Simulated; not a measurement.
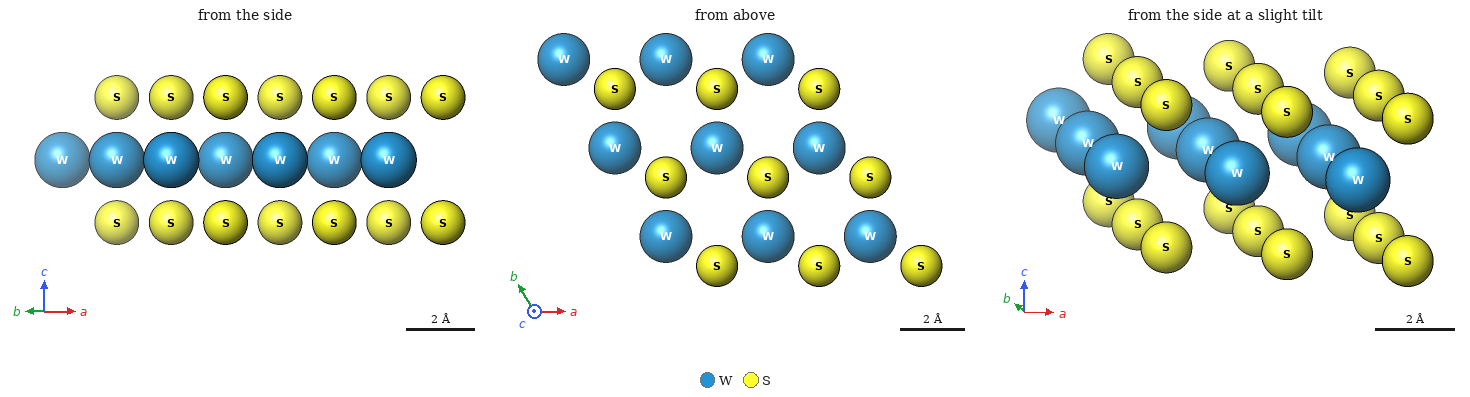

A spheres-only picture of a periodic sheet, seen from the side, from above and from the side at a slight tilt. The surface normal points up in side views; the vacuum is left out. 3×3 cells are drawn in the plane, with atoms at the edges repeated.

The cell holds 1 W, 2 S.

Q: Give the termination of both faces.

A: The top face ends in S, the bottom face in S. The two faces are alike.

Q: How far apart are the outermost atoms along the normal?

A: About 3.7 Å from the lowest to the highest atom.

Q: Write the layer sequence, upper face first.

A: Three planes: S / W / S.

The structure comes from a structure listed in the Materials Project. The cell was then strained or its atoms displaced on purpose. It was the input of a calculation with the program.

At this level of theory the run's own cell isn't at rest (stretched, at -8 GPa and forces up to 4.3 eV/Å), so its distances can differ from those at equilibrium, the more so the softer the solid.

Timing: the r2SCAN single point behind this (3 atoms in its input) took 43 s on one thread (processor not recorded). Launch command: `dft run input.yaml --threads 1 --pin off --max-ram 1331MiB --backend cpu --events-out ev --progress --plain --runs-dir out`. The program was a development build.
